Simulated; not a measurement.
# N_C-V_Si (Si site 1) axial (−1) in a 96-atom cell of SiC (P6_3mc), part 2 of 2

How does the lattice of SiC (P6_3mc) respond to N_C-V_Si (Si site 1) axial at charge −1, and which states lie at the filling edge? The model is a cell of 96 host atoms with 1 site emptied and 1 N put on a site of the host.

Plane-wave PAW DFT, PBE; relaxation and single points of a defect supercell at fixed charge in a uniform background.

So far: Set-up; Geometry, PBE.

### Step 2. Geometry, PBE (continued)

Level of this step: plane-wave PAW DFT, PBE; relaxation of all atoms of a defect supercell at fixed charge in a uniform background.

The steps of the relaxation:

| step | energy less that of the first step (eV) | largest force component (eV/Å) |
| --- | --- | --- |
| 1 | 0.0000 | 2.9746 |
| 2 | -3.0815 | 1.4680 |
| 3 | -4.1338 | 0.1855 |
| 4 | -4.1427 | 0.0301 |
| 5 | -4.1431 | 0.0053 |

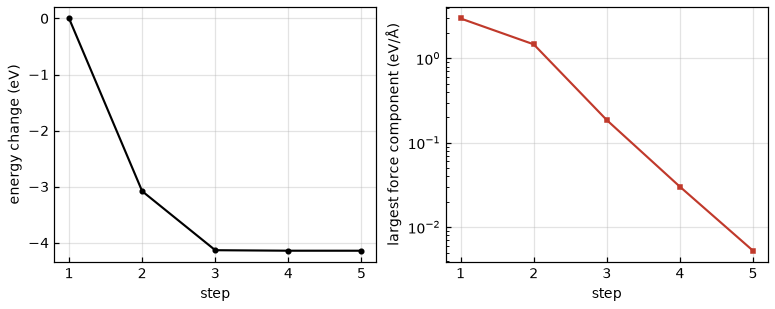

Energy and largest force along the relaxation.

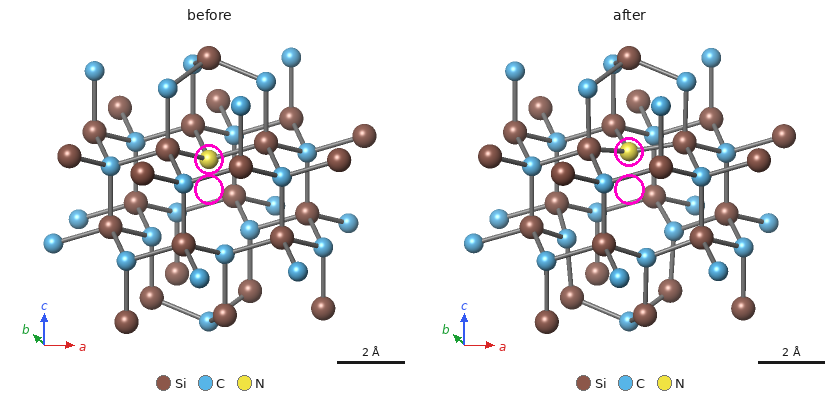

Before and after: the atoms that start within 5 Å of the centre. N87, which moves most, is ringed if it is among them. A ring with no atom in it marks the empty centre.

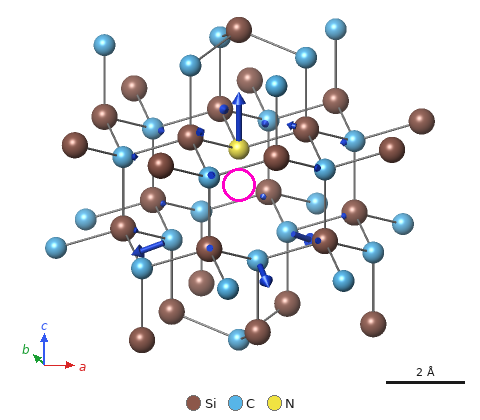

Displacements in the relaxation from the typed sites near the centre, exaggerated, the mean shift taken out; the longest in the cell stands for 0.25 Å. A ring marks the centre wherever it is empty.

The atoms that moved most (Å, from the sites as typed, ahead of the random displacement, the mean shift of all atoms taken out):

| atom | dx | dy | dz | length |
| --- | --- | --- | --- | --- |
| N87 | 0.000 | 0.000 | 0.246 | 0.246 |
| C91 | 0.000 | 0.165 | -0.071 | 0.180 |
| C45 | -0.143 | -0.083 | -0.071 | 0.179 |
| C67 | 0.142 | -0.082 | -0.071 | 0.179 |
| Si78 | 0.041 | -0.024 | 0.010 | 0.048 |
| Si79 | -0.041 | -0.024 | 0.010 | 0.048 |
| Si9 | 0.000 | 0.047 | 0.010 | 0.048 |
| C42 | 0.032 | 0.002 | -0.001 | 0.032 |

The largest force component ends at 0.0053 eV/Å, within the tolerance of 0.01 eV/Å. The energy fell by 4.14 eV, counted from the randomly displaced start.

Neighbours of the ideal centre at the end:

| atom | distance (Å) |
| --- | --- |
| N87 | 1.190 |
| Si79 | 2.352 |
| Si78 | 2.354 |
| Si9 | 2.358 |
| C91 | 2.554 |
| C67 | 2.557 |
| C45 | 2.560 |
| C89 | 3.200 |
| C88 | 3.201 |
| C65 | 3.203 |
| C42 | 3.206 |
| C18 | 3.207 |
| C17 | 3.209 |
| Si74 | 3.213 |
| Si73 | 3.214 |
| Si50 | 3.216 |

### Step 3. Levels and charges at this geometry

This run also reports how far each state near the gap is spread, and the spin density at the nuclei.

qm1_M2.point/input.yaml

```yaml
crystal:
  checkpoint: "../qm1_M2.relax_smeared.run"
  host: checkpoint
total_charge: -1
basis:
  ecutwfc: 420
  xc_grid: 2
hamiltonian:
  xc: pbe
kpoints:
  mp_grid: { grid: [1, 1, 1] }
magnetization:
  spin_polarized: true
  initial_magnetization: 2
  spin_locking: { lock_magnetization: hard }
scf:
  occupations: { method: fermi_dirac, width: 0.01 }
  max_iter: 60
output:
  forces: true
  eigenvalues: true
  charged_corrections:
    epsilon: [7.02, 7.02, 7.32]
    static_epsilon: [10.34, 10.34, 11.03]
    defect_position: [0.5, 0.5, 0.593574]
  eigenstates: { localisation: true }
  populations: true
  efg: {}
  band_densities: [{ bands: [v1, v1] }, { bands: [c1, c1] }]
  write_density: true
  write_potential: true
  volumetric_format: npy
checkpoint:
  read: "../qm1_M2.relax_smeared.run"
  write: "../qm1_M2.point.run"
  compress: false
  write_wavefunctions: false
  write_every: 100000
```

Run with:

```sh
> dft run input.yaml --threads 4 --pin off --max-ram 9420MiB --backend cpu --events-out ev --progress --plain --runs-dir out
```

Numbers of over 12 decimals in the logs are rounded to 6 here.

The program printed:

```text
[...]
crystal.checkpoint: the structure is that of <dir>, a `relax` run, at its step 5: its result, under pbe at a charge of -1 e; 95 atoms read, 0 with a starting moment; crystal.structure_sha256 for this input is
[...]
Crystal: 95 atoms, lattice volume = 1007.783 Å³
Basis set: ecut = 420 eV, 19671 PW (Γ), exchange–correlation on 144×144×144 points (8 copies of the dense FFT grid, shifted against one another)
Bands: 287, of which v1, the nominal top of the filled ones, is band 191 counted from 1 (190 counted from 0)
Symmetry: 1 space group operations
[...]
k-points: 1
[...]
Stability of the state it starts from, as read at its close in the collinear treatment: not read negative (Ritz values of 1 − χ₀K, real part plus size of imaginary part, from 1.1 to 1.9, by its mixing steps under no symmetry); [...]
Starting moments: Σ|m| = 2 μB on 95 of 95 sites; this step starts from the density that it was given
[...]
SCF iter   1: F=—  HF=-42065.768459 eV  |F-HF|=—  |Δ(HF+E_count)|=         —  Δρ=4.76e-7 (↑4.45e-7 ↓4.76e-7)  dr2=8.45e-9  dr2_m=3.91e-10  M=2.000 μB ∫|m|=2.187 μB  β_m=0.30  ethr=7.01e-12  ⟨swp⟩=5.0  Hψ=1373  notcnv=0
[...]
SCF iter   2: F=-42065.768459 eV  HF=-42065.768459 eV  |F-HF|=2.03e-9  |Δ(HF+E_count)|=   1.32e-9  Δρ=3.49e-7 (↑3.47e-7 ↓3.49e-7)  dr2=4.58e-9  dr2_m=2.30e-10  M=2.000 μB ∫|m|=2.187 μB  ethr=2.21e-12  ⟨swp⟩=6.0  Hψ=2364  notcnv=0
SCF 1 converged in 2 iterations: F = -42065.768459 eV  dr2 = 4.58e-9
[...]
SCF converged after 2 iterations
[...]
Magnetization: 2.0000 μB (192.0000 up, 190.0000 down)
Absolute magnetization: 2.1904 μB (∫|ρ↑−ρ↓|, with the PAW one-centre terms)
[...]
Per-site moments (μB) at R_I (Å): [(0.00114206, 0.779825), (0.000522663, 0.755051), (0.000527765, 0.754990), [... 92 left out ...]
Free energy (F): -42065.768459 eV
[...]
Internal energy: -42065.768459 eV  (E = F + TS)
E sigma→0 (E₀):  -42065.768459 eV
Fermi energy:    10.028667 (↑ 10.493154, ↓ 9.969331) eV
[...]
--- Forces (eV/Å), atoms counted from 1 ---
  atom   1  Si    -0.00022886    -0.00490193    -0.00173879
  atom   2  Si    -0.00174978     0.00277301    -0.00023160
  [... 6 atoms left out ...]
  atom   9  Si    -0.00186073     0.00007952     0.00047213
  [... 35 atoms left out ...]
  atom  45  C     -0.00029897     0.00113559    -0.00062060
  [... 19 atoms left out ...]
  atom  65  C      0.00022051    -0.00101446     0.00275260
  [... 1 atom left out ...]
  atom  67  C      0.00126330    -0.00041424    -0.00043091
  [... 10 atoms left out ...]
  atom  78  Si    -0.00413755     0.00306935    -0.00245026
  atom  79  Si    -0.00073664     0.00235189    -0.00120174
  [... 7 atoms left out ...]
  atom  87  N      0.00396444    -0.00264104     0.00030387
  atom  88  C      0.00060782     0.00057003     0.00455305
  atom  89  C      0.00121864     0.00030417     0.00334045
  [... 1 atom left out ...]
  atom  91  C      0.00053810    -0.00258941     0.00057464
  [... 4 atoms left out ...]
  max |Σ_I F_I| component: 2.80e-5 eV/Å
--- PAW observables at the nuclei: V_zz in 10²¹ V/m², potentials from the cell's mean, atoms counted from 1 ---
  [... 16 lines on atoms farther from the defect left out ...]
  atom   9  Si V_zz =    +1.634393   η = 0.2590   by run symmetry: allowed
            electrostatic potential = -1361.198425 V   contact ρ = 12806.554096 e/Å³   contact ρ_s (e/Å³): all electrons +0.011393, valence +0.011321
  [... 70 lines on atoms farther from the defect left out ...]
  atom  45  C  V_zz =    +1.917141   η = 0.1389   by run symmetry: allowed
[...]
atom  65  C  V_zz =    +0.340027   η = 0.3156   by run symmetry: allowed
[...]
atom  67  C  V_zz =    +1.911686   η = 0.1391   by run symmetry: allowed
[...]
atom  78  Si V_zz =    +1.626664   η = 0.2655   by run symmetry: allowed
[...]
atom  79  Si V_zz =    +1.633345   η = 0.2604   by run symmetry: allowed
[...]
atom  87  N  V_zz =    -5.826387   η = 0.0002   by run symmetry: allowed
[...]
atom  88  C  V_zz =    +0.339957   η = 0.3171   by run symmetry: allowed
[...]
atom  89  C  V_zz =    +0.340054   η = 0.3161   by run symmetry: allowed
[...]
atom  91  C  V_zz =    +1.920901   η = 0.1386   by run symmetry: allowed
[...]
F Makov-Payne    = n/a  (the rows are of the electrons' constant alone; dft place-levels tells what screens the charge)
[...]
--- Band table (eV) ---
[...]
--- Löwdin populations: 95 sites ---
  site symbol       q [e]    m [muB]
     0     Si      2.9457     0.0006
     1     Si      2.9352    -0.0111
  [... 6 atoms left out ...]
     8     Si      2.8578     0.0005
  [... 35 atoms left out ...]
    44      C      4.8726     0.5348
  [... 19 atoms left out ...]
    64      C      4.9779     0.0029
  [... 1 atom left out ...]
    66      C      4.8730     0.5337
  [... 10 atoms left out ...]
    77     Si      2.8577     0.0005
    78     Si      2.8578     0.0005
  [... 7 atoms left out ...]
    86      N      5.8974    -0.0013
    87      C      4.9779     0.0029
    88      C      4.9779     0.0029
  [... 1 atom left out ...]
    90      C      4.8723     0.5354
  [... 4 atoms left out ...]
  spilling = 0.010079 (of n_electrons = 382.000000)
--- Band densities, each state counted as filled ---
  window                                       electrons  max residual (eV)  cut levels
  bands: [v1, v1]                    1.000000 + 1.000000             9.9e-6           1
  bands: [c1, c1]                    1.000000 + 1.000000             1.1e-5           1
```

It took 24 s on 4 threads of Arm Neoverse V1, shared host; peak memory 1.8 GiB; 91 s of CPU time.

From eigenstates.tsv, first k-point; energies on the run's zero. The participation number counts the atoms that a state is spread over, of 95; bands count from 0.

| spin | band | energy (eV) | occupation | participation | largest share on | share |
| --- | --- | --- | --- | --- | --- | --- |
| down | 184 | 8.434 | 1.00 | 53.4 | C46 | 0.04 |
| down | 185 | 8.434 | 1.00 | 53.4 | C22 | 0.04 |
| down | 186 | 8.973 | 1.00 | 55.4 | C67 | 0.05 |
| down | 187 | 9.043 | 1.00 | 66.2 | C39 | 0.02 |
| down | 188 | 9.043 | 1.00 | 66.2 | C85 | 0.03 |
| down | 189 | 9.491 | 1.00 | 14.0 | C67 | 0.14 |
| down | 190 | 10.454 | 0.00 | 5.7 | C67 | 0.37 |
| down | 191 | 10.456 | 0.00 | 5.7 | C91 | 0.34 |
| down | 192 | 11.390 | 0.00 | 78.3 | Si29 | 0.02 |
| down | 193 | 11.390 | 0.00 | 78.3 | Si53 | 0.02 |
| down | 194 | 11.404 | 0.00 | 71.7 | Si9 | 0.03 |
| up | 186 | 8.652 | 1.00 | 19.6 | N87 | 0.13 |
| up | 187 | 8.981 | 1.00 | 58.7 | C91 | 0.04 |
| up | 188 | 8.981 | 1.00 | 58.7 | C45 | 0.04 |
| up | 189 | 9.148 | 1.00 | 47.4 | N87 | 0.08 |
| up | 190 | 9.602 | 1.00 | 7.2 | C91 | 0.30 |
| up | 191 | 9.603 | 1.00 | 7.2 | C67 | 0.32 |
| up | 192 | 11.386 | 0.00 | 77.8 | Si29 | 0.02 |
| up | 193 | 11.386 | 0.00 | 77.8 | Si53 | 0.02 |
| up | 194 | 11.394 | 0.00 | 71.9 | Si9 | 0.03 |
| up | 195 | 11.565 | 0.00 | 74.6 | Si31 | 0.03 |
| up | 196 | 11.565 | 0.00 | 74.7 | Si57 | 0.03 |

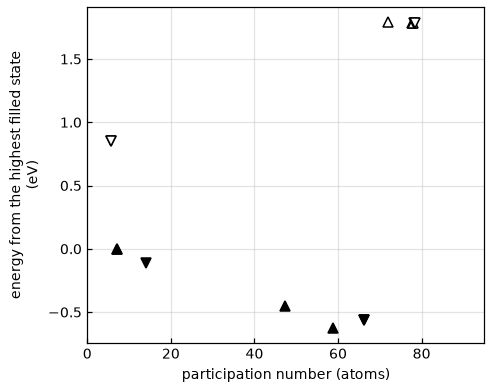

States next to the filling edge at the first k-point: energy against spread. Filled marks are occupied, open marks empty; triangles up and down are the spins.

Under PBE at the zone centre alone, the highest filled state is spin up, spread over 7 of 95 atoms, and the lowest empty one, 0.85 eV above it, is spin down, spread over 6 of 95 atoms.

Valence electrons by atom (Löwdin), nearest atoms first, with the excess over far atoms of the same element, which can also hold differences between inequivalent host sites (the log counts sites from 0):

| atom | distance from the centre (Å) | electrons | excess |
| --- | --- | --- | --- |
| N87 | 1.19 | 5.897 | - |
| Si79 | 2.35 | 2.858 | -0.093 |
| Si78 | 2.35 | 2.858 | -0.094 |
| Si9 | 2.36 | 2.858 | -0.093 |
| C91 | 2.55 | 4.872 | -0.107 |
| C67 | 2.56 | 4.873 | -0.106 |
| C45 | 2.56 | 4.873 | -0.107 |
| C89 | 3.20 | 4.978 | -0.002 |

The largest moments in the atoms' spheres: C91 0.28, C45 0.28, C67 0.28, C69 0.03, C43 0.03, C44 0.03 μB.

Contact couplings A = (2/3) μ0 ge μB gN μN ρs / (2S h), for each element's most abundant magnetic isotope:

| atom | isotope | distance from the centre (Å) | contact spin density (e/Å³) | A (MHz) |
| --- | --- | --- | --- | --- |
| C67 | 13C | 2.56 | 0.482 | 40.1 |
| C45 | 13C | 2.56 | 0.481 | 40.1 |
| C91 | 13C | 2.55 | 0.480 | 40.0 |
| Si76 | 29Si | 3.91 | -0.157 | 10.3 |
| Si30 | 29Si | 3.91 | -0.156 | 10.3 |
| Si52 | 29Si | 3.91 | -0.156 | 10.3 |
| Si51 | 29Si | 6.26 | -0.154 | 10.1 |
| Si26 | 29Si | 6.26 | -0.154 | 10.1 |
| Si73 | 29Si | 3.21 | -0.108 | 7.1 |
| Si74 | 29Si | 3.21 | -0.108 | 7.1 |

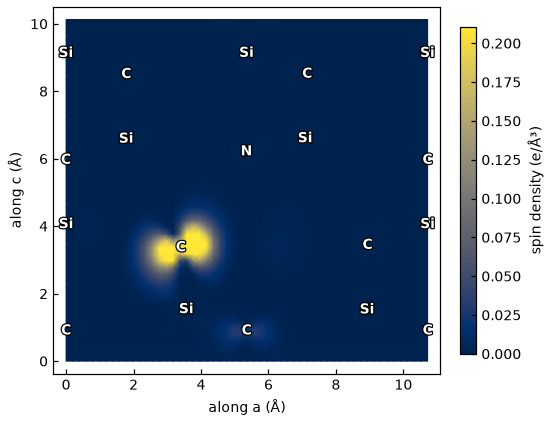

Spin density in the ac plane at fractional y = 0.500, through the centre, with atoms of Si and C and N within 0.45 Å of it.

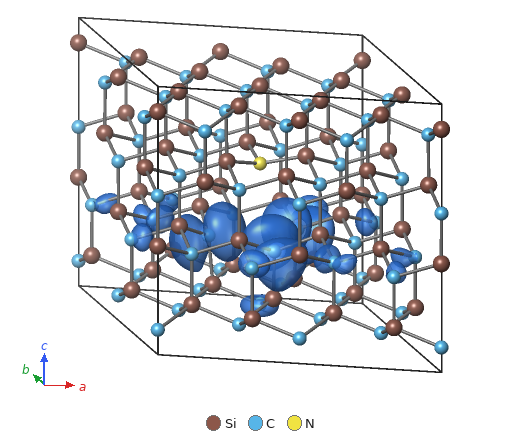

Surface of spin density = 0.015 e/Å³, which holds about 70 % of the integral of its size.

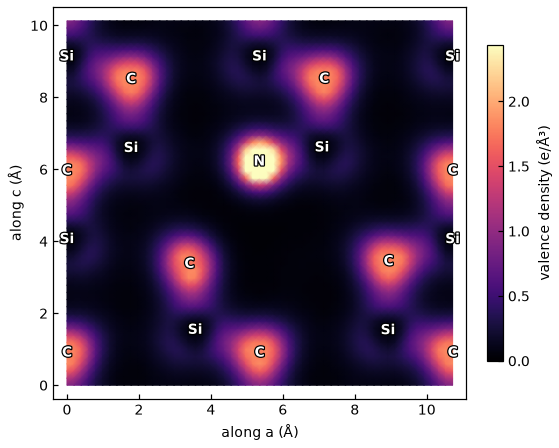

Valence density in the ac plane at fractional y = 0.500, through the centre, with atoms of Si and C and N within 0.45 Å of it. It is the smooth field of the valence electrons, not physical close to the nuclei.

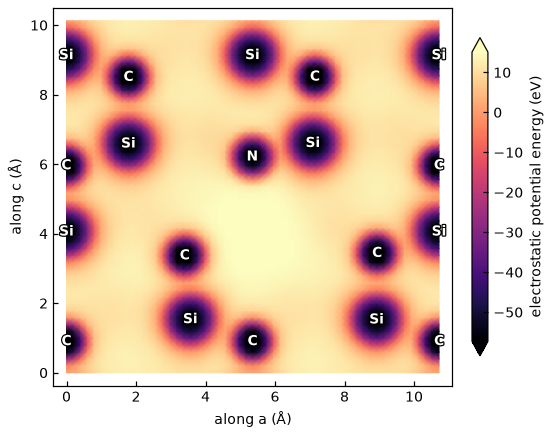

Electrostatic potential energy in the ac plane at fractional y = 0.500, through the centre, with atoms of Si and C and N within 0.45 Å of it. With pseudopotentials it is smooth inside the atoms' cores, unlike the true potential.

From the caveats of place-levels on the PBE run of this state at the zone centre alone, each cut to its opening words:

- charge −1 (2 μB): it parts from the run at its places by a charge that spreads by about 2 Å along one vector (1.6 Å or more is wide), by its potential at epsilon [7.02, 7.02, [...]
- charge −1 (2 μB): its only k-point is the zone centre, where a defect's energies can be off by tenths of an eV or more

### Step 4. Summary of results

| Item | Value |
| --- | --- |
| charge | −1 |
| total moment | 2.00 μB, locked in the input |
| energy gained in the first finished relaxation of this state as set up | 4.14 eV, from the randomly displaced start |
| largest displacement from the ideal sites | 0.25 Å |
| atoms nearest to the centre | N 1.19, Si 2.35, Si 2.35, Si 2.36, C 2.55, C 2.56, C 2.56 Å |
| correction by place-levels, image charge and alignment (PBE) | 0.42 eV |
| highest filled state at the first k-point | spin up, spread over 7 of 95 atoms |
| lowest empty state at the first k-point | 0.85 eV above it, spin down, spread over 6 of 95 atoms |
| largest contact hyperfine coupling | 40 MHz (13C, C67) |

At charge −1 the cell relaxes by 4.14 eV from its start (a figure that depends in part on that start) in its first finished relaxation; after the last one (PBE) atoms stand up to 0.25 Å from the ideal sites; at the first k-point the highest filled state is spread over 7 of 95 atoms and the lowest empty one lies 0.85 eV above it. place-levels (PBE) holds charge −1 at 2 μB, and puts (0/−1) at 0.81 eV above the valence top, with a gap of 2.22 eV. The energy fell by 4.143 eV from the randomly displaced start; against the sites as typed, N87 ends farthest off, by 0.25 Å, once the mean shift is taken out. Against a neutral run at the same places, place-levels reads the difference in charge as wide (2.03 Å where it is widest against the cell, wide from 1.61 Å); the carrier so read can be that of either run. Keep in mind: sampling at the zone centre alone can move energies of charged and open-shell states by tenths of an eV or more in cells of this size; PBE makes the gap too small and tends to spread out bound carriers.

[Logs are printed without paths, hosts, clocks, repeated set-up lines and the standing remarks that a program may print on its own settings, such as how far it seeks lower states.]

[Hosts, paths, dates, database ids (printed as entryN), source tags and the programs' standing remarks are cut or masked in the printed files.]

[A defect's name tells the site on which it was built; relaxed atoms can leave that site.]

[For some hosts the program warned that the k-mesh of the response run may be too coarse for force constants and the static dielectric constant; such warnings are not shown here.]
